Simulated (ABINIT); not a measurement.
**A GW run on SnO2 (Cassiterite) in ABINIT, with inputs changed**

Aim: change inputs of a GW run on SnO2 (Cassiterite) and see what moves.

Calculated with ABINIT 10.8.3; PBE and many-body steps on it, plane waves.

### 1. The starting structure

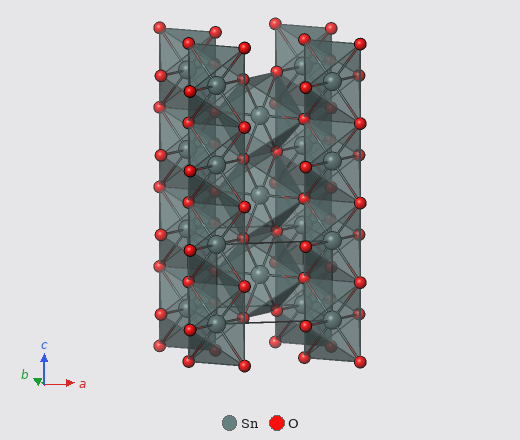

The cell as given, slightly off an axis (tin teal, oxygen red). 1×1×3 cells are drawn. Some periodic images of atoms are drawn too.

The cell and positions come from the Crystallography Open Database and are kept as given unless a step says otherwise.

### 2. Screening, 4×4×4 mesh, 80 bands, screening to 122.5 eV

This step: ABINIT 10.8.3; RPA screening on PBE, plane waves, norm-conserving pseudopotentials.

The RPA dielectric matrix is built and inverted for each q.

Contents of run.abi:

```
acell 3*1.0 Angstrom
rprim 
  4.738000000000 0.000000000000 0.000000000000
  0.000000000000 4.738000000000 0.000000000000
  0.000000000000 0.000000000000 3.186500000000
ntypat 2
znucl 50 8
natom 6
typat 1 1 2 2 2 2
xred 
  0.000000000000 0.000000000000 0.000000000000
  0.500000000000 0.500000000000 0.500000000000
  0.307100000000 0.307100000000 0.000000000000
  0.192900000000 0.807100000000 0.500000000000
  0.692900000000 0.692900000000 0.000000000000
  0.807100000000 0.192900000000 0.500000000000
pp_dirpath "pseudos"
pseudos "Sn.upf, O.upf"
ecut 36
ngkpt 4 4 4
nshiftk 1
shiftk 0 0 0
kptopt 1
chksymbreak 0
istwfk *1
occopt 1
irdwfk 1
optdriver 3
nband 80
ecuteps 4.5
inclvkb 2
awtr 1
symchi 1
indata_prefix "in"
outdata_prefix "out"
tmpdata_prefix "tmp"
```

Command:

```console
> OMP_NUM_THREADS=1 mpirun -n 8 abinit run.abi > log
```

What it wrote:

```text
.Version 10.8.3 of ABINIT. v10.8.2 released Aug 2026.

 Symmetries : space group P4_2/m n m (#136); Bravais tP (primitive tetrag.)
[... echo of the input left out ...]
== DATASET  1 ==================================================================
-   mpi_nproc: 8, omp_nthreads: 1 (-1 if OMP is not activated)

--- !DatasetInfo
iteration_state: {dtset: 1, }
dimensions: {natom: 6, nkpt: 18, mband: 80, nsppol: 1, nspinor: 1, nspden: 1, mpw: 5006, }
cutoff_energies: {ecut:  36.0, pawecutdg:  -1.0, }
electrons: {nelect:   5.20000000E+01, charge:   0.00000000E+00, occopt:   1.00000000E+00, tsmear:   1.00000000E-02, }

 SCREENING: Calculation of the susceptibility and dielectric matrices

 Based on a program developped by R.W. Godby, V. Olevano, G. Onida, and L. Reining.
 Incorporated in ABINIT by V. Olevano, G.-M. Rignanese, and M. Torrent.
.Using double precision arithmetic ; gwpc =  8

[... cell and pseudopotentials left out ...]
--------------------------------------------------------------------------------

 ==== K-mesh for the wavefunctions ====
 Number of points in the irreducible wedge :    18
[... list of points left out ...]
 Together with 16 symmetry operations and time-reversal symmetry
 yields    64 points in the full Brillouin Zone.

 ==== Q-mesh for the screening function ====
 Number of points in the irreducible wedge :    18
[... list of points left out ...]
 Together with 16 symmetry operations and time-reversal symmetry
 yields    64 points in the full Brillouin Zone.

 setmesh: FFT mesh size selected  =    36x   36x   24
          total number of points  =        31104

 vcoul_init : cutoff-mode = AUXILIARY_FUNCTION
 q-points for optical limit:   1
     1)      0.000010    0.000020    0.000030

- screening: taking advantage of time-reversal symmetry
- Maximum band index for partially occupied states nbvw = 26
- Remaining bands to be divided among processors   nbcw = 54
- Number of bands treated by each node ~6

 Number of electrons calculated from density =   52.0000; Expected =   52.0000
 average of density, n =  0.107722
 r_s =    1.3038
 omega_plasma =   31.6597 [eV]

 calculating chi0 at frequencies [eV] :
  1    0.000000E+00    0.000000E+00
  2    0.000000E+00    3.165971E+01

--------------------------------------------------------------------------------
  q-point number  1        q = ( 0.000000, 0.000000, 0.000000) [r.l.u.]
--------------------------------------------------------------------------------
[... chi0 elements left out ...]
 For q-point:  0.000010 0.000020 0.000030
  dielectric constant =   4.6043
  dielectric constant without local fields =   4.8087

  Average fulfillment of the sum rule on Im[epsilon] for q-point    1 :     43.41  [%]
[... wings left out ...]
  q-point number  2        q = ( 0.250000, 0.000000, 0.000000) [r.l.u.]
--------------------------------------------------------------------------------
[... chi0 elements left out ...]
  Average fulfillment of the sum rule on Im[epsilon] for q-point    2 :     62.74  [%]

 [... 16 further q-points ...]
```

Wall time 1.8 min (8 MPI ranks of Intel Xeon Platinum 8488C (Sapphire Rapids), shared host); peak memory 3.5 GiB.

Numbers from this step:

```
ε∞ with local fields, on this mesh, along the program's q direction : 4.604
the same without local fields                                       : 4.809
plasma frequency                                                    : 31.66 eV
plane waves in the screening matrix                                 : 217
```

Local fields lower ε∞ by 4 %. On a Γ-centred mesh this coarse the value itself is usually too large, while a short band sum pulls it down.

### 3. Base

The self-energy is evaluated for the states that the input lists, and the levels follow from it, in one-shot runs by the linearised quasiparticle equation.

This step: G0W0 on PBE, plane waves, norm-conserving pseudopotentials.

Changes to run.abi since step 2:

```diff
@@ -27,8 +27,15 @@
 irdwfk 1
-optdriver 3
+optdriver 4
 nband 80
+gwcalctyp 0
+ecutsigx 36
+symsigma 1
+nkptgw 1
+kptgw 
+  0.0000000000 0.0000000000 0.0000000000
+bdgw 
+  24 28
 ecuteps 4.5
-inclvkb 2
-awtr 1
-symchi 1
+irdscr 1
+ppmodel 1
 indata_prefix "in"
```

What it wrote:

```text
.Version 10.8.3 of ABINIT. v10.8.2 released Aug 2026.

 Symmetries : space group P4_2/m n m (#136); Bravais tP (primitive tetrag.)
[... echo of the input left out ...]
== DATASET  1 ==================================================================
-   mpi_nproc: 8, omp_nthreads: 1 (-1 if OMP is not activated)

--- !DatasetInfo
iteration_state: {dtset: 1, }
dimensions: {natom: 6, nkpt: 18, mband: 80, nsppol: 1, nspinor: 1, nspden: 1, mpw: 5006, }
cutoff_energies: {ecut:  36.0, pawecutdg:  -1.0, }
electrons: {nelect:   5.20000000E+01, charge:   0.00000000E+00, occopt:   1.00000000E+00, tsmear:   1.00000000E-02, }

 SIGMA: Calculation of the GW corrections

 Based on a program developped by R.W. Godby, V. Olevano, G. Onida, and L. Reining.
 Incorporated in ABINIT by V. Olevano, G.-M. Rignanese, and M. Torrent.
.Using double precision arithmetic ; gwpc =  8

[... cell and pseudopotentials left out ...]
--------------------------------------------------------------------------------

 ==== K-mesh for the wavefunctions ====
 Number of points in the irreducible wedge :    18
[... list of points left out ...]
 Together with 16 symmetry operations and time-reversal symmetry
 yields    64 points in the full Brillouin Zone.

 ==== Q-mesh for screening function ====
 Number of points in the irreducible wedge :    18
[... list of points left out ...]
 Together with 16 symmetry operations and time-reversal symmetry
 yields    64 points in the full Brillouin Zone.

 vcoul_init : cutoff-mode = AUXILIARY_FUNCTION
 q-points for optical limit:   1
     1)      0.000010    0.000020    0.000030
 setmesh: FFT mesh size selected  =    50x   50x   36
          total number of points  =        90000

 Number of electrons calculated from density =   52.0000; Expected =   52.0000
 average of density, n =  0.107722
 r_s =    1.3038
 omega_plasma =   31.6597 [eV]

 === KS Band Gaps ===
  >>>> For spin  1
   Minimum direct gap =   1.2652 [eV], located at k-point      :   0.0000  0.0000  0.0000
   Fundamental gap    =   1.2652 [eV], Top of valence bands at :   0.0000  0.0000  0.0000
                                       Bottom of conduction at :   0.0000  0.0000  0.0000
 SIGMA fundamental parameters:
 PLASMON POLE MODEL  1
 number of plane-waves for SigmaX                 4993
 number of plane-waves for SigmaC and W            217
 number of plane-waves for wavefunctions          4993
 number of bands                                    80
 number of independent spin polarizations            1
 number of spinorial components                      1
 number of k-points in IBZ                          18
 number of q-points in IBZ                          18
 number of symmetry operations                      16
 number of k-points in BZ                           64
 number of q-points in BZ                           64
 number of frequencies for dSigma/dE                 9
 frequency step for dSigma/dE [eV]                0.25
 number of omega for Sigma on real axis              0
 max omega for Sigma on real axis  [eV]           0.00
 zcut for avoiding poles [eV]                     0.10

 EPSILON^-1 parameters (SCR file):
 dimension of the eps^-1 matrix on file            217
 dimension of the eps^-1 matrix used               217
 number of plane-waves for wavefunctions          4993
 number of bands                                    80
 number of q-points in IBZ                          18
 number of frequencies                               2
 number of real frequencies                          1
 number of imag frequencies                          1

 matrix elements of self-energy operator (all in [eV])

 Perturbative Calculation

--- !SelfEnergy_ee
iteration_state: {dtset: 1, }
kpoint     : [   0.000,    0.000,    0.000, ]
spin       : 1
KS_gap     :    1.265
QP_gap     :    2.343
Delta_QP_KS:    1.078
data: !SigmaeeData |
     Band     E0 <VxcDFT>   SigX SigC(E0)      Z dSigC/dE  Sig(E)    E-E0       E
       24   3.962 -19.988 -25.514   5.236   0.790  -0.266 -20.217  -0.229   3.734
       25   3.962 -19.988 -25.514   5.236   0.790  -0.266 -20.217  -0.229   3.734
       26   4.708 -20.315 -26.203   5.585   0.789  -0.267 -20.554  -0.239   4.470
       27   5.973 -15.798 -12.309  -2.490   0.841  -0.188 -14.958   0.840   6.813
       28  10.834 -15.523  -9.990  -3.518   0.836  -0.196 -13.838   1.684  12.518

== END DATASET(S) ==============================================================
================================================================================

 -outvars: echo values of variables after computation  --------
           etotal      0.0000000000E+00
            nband          80
             nkpt          18
          spgroup         136
 [... the other variables as echoed above ...]

 Calculation completed.
```

Wall time 7.3 s (8 MPI ranks); peak memory 1.9 GiB.

This step gave:

```
G0W0 gap on the points computed              : 2.343 eV
starting gap on the mesh                     : 1.265 eV
k of the valence top                         : 0, 0, 0
k of the conduction bottom                   : 0, 0, 0
Z at the valence top                         : 0.789
Z at the conduction bottom                   : 0.841
least direct G0W0 gap on the computed points : 2.343 eV
```

The gap on the mesh goes from 1.27 eV to 2.34 eV, a correction of +1.08 eV.

### 4. Coulomb singularity

Changes to run.abi since step 3:

```diff
@@ -40,2 +40,3 @@
 ppmodel 1
+gw_icutcoul 0
 indata_prefix "in"
```

What it wrote:

```text
.Version 10.8.3 of ABINIT. v10.8.2 released Aug 2026.

 Symmetries : space group P4_2/m n m (#136); Bravais tP (primitive tetrag.)
[... echo of the input left out ...]
== DATASET  1 ==================================================================
-   mpi_nproc: 8, omp_nthreads: 1 (-1 if OMP is not activated)

--- !DatasetInfo
iteration_state: {dtset: 1, }
dimensions: {natom: 6, nkpt: 18, mband: 80, nsppol: 1, nspinor: 1, nspden: 1, mpw: 5006, }
cutoff_energies: {ecut:  36.0, pawecutdg:  -1.0, }
electrons: {nelect:   5.20000000E+01, charge:   0.00000000E+00, occopt:   1.00000000E+00, tsmear:   1.00000000E-02, }

 SIGMA: Calculation of the GW corrections

 Based on a program developped by R.W. Godby, V. Olevano, G. Onida, and L. Reining.
 Incorporated in ABINIT by V. Olevano, G.-M. Rignanese, and M. Torrent.
.Using double precision arithmetic ; gwpc =  8

[... cell and pseudopotentials left out ...]
--------------------------------------------------------------------------------

 ==== K-mesh for the wavefunctions ====
 Number of points in the irreducible wedge :    18
[... list of points left out ...]
 Together with 16 symmetry operations and time-reversal symmetry
 yields    64 points in the full Brillouin Zone.

 ==== Q-mesh for screening function ====
 Number of points in the irreducible wedge :    18
[... list of points left out ...]
 Together with 16 symmetry operations and time-reversal symmetry
 yields    64 points in the full Brillouin Zone.

 === Spherical cutoff ===

  Cutoff radius .........    19.4654 [Bohr]
  Volume of the sphere ..   30894.46 [Bohr^3]
 q-points for optical limit:   1
     1)      0.000010    0.000020    0.000030
 setmesh: FFT mesh size selected  =    50x   50x   36
          total number of points  =        90000

[...]
number of q-points in IBZ                          18
 number of symmetry operations                      16
 number of k-points in BZ                           64
 number of q-points in BZ                           64
 number of frequencies for dSigma/dE                 9
 frequency step for dSigma/dE [eV]                0.25
 number of omega for Sigma on real axis              0
 max omega for Sigma on real axis  [eV]           0.00
 zcut for avoiding poles [eV]                     0.10

 EPSILON^-1 parameters (SCR file):
 dimension of the eps^-1 matrix on file            217
 dimension of the eps^-1 matrix used               217
 number of plane-waves for wavefunctions          4993
 number of bands                                    80
 number of q-points in IBZ                          18
 number of frequencies                               2
 number of real frequencies                          1
 number of imag frequencies                          1

 matrix elements of self-energy operator (all in [eV])

 Perturbative Calculation

--- !SelfEnergy_ee
iteration_state: {dtset: 1, }
kpoint     : [   0.000,    0.000,    0.000, ]
spin       : 1
KS_gap     :    1.265
QP_gap     :    2.506
Delta_QP_KS:    1.241
data: !SigmaeeData |
     Band     E0 <VxcDFT>   SigX SigC(E0)      Z dSigC/dE  Sig(E)    E-E0       E
       24   3.962 -19.988 -25.514   4.978   0.798  -0.253 -20.425  -0.437   3.525
       25   3.962 -19.988 -25.514   4.978   0.798  -0.253 -20.425  -0.437   3.525
       26   4.708 -20.315 -26.275   5.355   0.797  -0.254 -20.798  -0.482   4.226
       27   5.973 -15.798 -12.293  -2.605   0.843  -0.186 -15.039   0.758   6.732
       28  10.834 -15.523  -9.899  -3.660   0.837  -0.195 -13.880   1.643  12.477

== END DATASET(S) ==============================================================
================================================================================

 -outvars: echo values of variables after computation  --------
           etotal      0.0000000000E+00
            nband          80
             nkpt          18
          spgroup         136
 [... the other variables as echoed above ...]

 Calculation completed.
```

The job ended after 7.9 s (8 MPI ranks; peak memory 1.9 GiB).

This step gave:

```
G0W0 gap on the points computed              : 2.506 eV
starting gap on the mesh                     : 1.265 eV
k of the valence top                         : 0, 0, 0
k of the conduction bottom                   : 0, 0, 0
Z at the valence top                         : 0.797
Z at the conduction bottom                   : 0.843
least direct G0W0 gap on the computed points : 2.506 eV
```

Against G0W0 in ABINIT (4×4×4 mesh, 80 bands, screening to 122.5 eV, Godby-Needs plasmon pole), the gap moves by +0.163 eV.

### 5. Side by side

Times are wall times on 8 MPI ranks of Intel Xeon Platinum 8488C (Sapphire Rapids), shared host, good to a factor of about two. A run's time includes the screening step that it read.

```tsv
run	mesh	bands	screening cutoff (eV)	DFT gap (eV)	gap on the mesh (eV)	direct (eV)	ε∞ used	time
base	4×4×4	80	122.5	1.265	2.343	2.343	4.60	1.9 min
Coulomb singularity	4×4×4	80	122.5	1.265	2.506	2.506	4.60	1.9 min
```

### 6. Summary of results

```json
{
  "base": "2.343 eV",
  "Coulomb singularity": "2.506 eV",
  "known limits": "not at the basis limit; exchange with frozen shells missing; no spin-orbit coupling; coarse k mesh"
}
```

Coulomb singularity: +0.163 eV against base (keys changed: gw_icutcoul). Bands and cutoff are finite, so the gap is not at the basis limit. The miss can reach some tenths of an eV and take either sign; the mesh is an error of its own. In the G0W0 runs levels were corrected at 1 k point alone, so a gap called «on the mesh» is the least over those, and an edge elsewhere would be missed. The 4×4×4 mesh is coarse for this cell, which bears on the long-range parts of exchange and screening. The norm-conserving file of at least one element keeps a d shell over frozen s and p shells of the same row. Exchange with those shells is missing from the self-energy, an error of 0.3 to 0.9 eV in cases checked, whose sign depends on which edge lies on those atoms. The many-body steps are scalar-relativistic: spin-orbit coupling is not in them.

[Paths, hosts, dates, memory and timing lines, banners, echoed tables and standing remarks are left out of the program output.]

[Logs are printed without paths, hosts, clocks, repeated set-up lines and the standing remarks that a program may print on its own settings, such as how far it seeks lower states.]

[Runs of the session that timed out or met a known fault of the program may be left out.]

[Hosts, paths, dates, database ids (printed as entryN), source tags and the programs' standing remarks are cut or masked in the printed files.]

[G0W0 gaps are taken among the corrected bands and points alone; a level outside them can change the order at an edge.]

[Where the unnamed code stands beside ABINIT at settings called matched, ABINIT's density can come from a denser mesh and the files from another edition; pairs whose starting gaps differed by over 0.03 eV were left out, so agreement reads better than it is.]
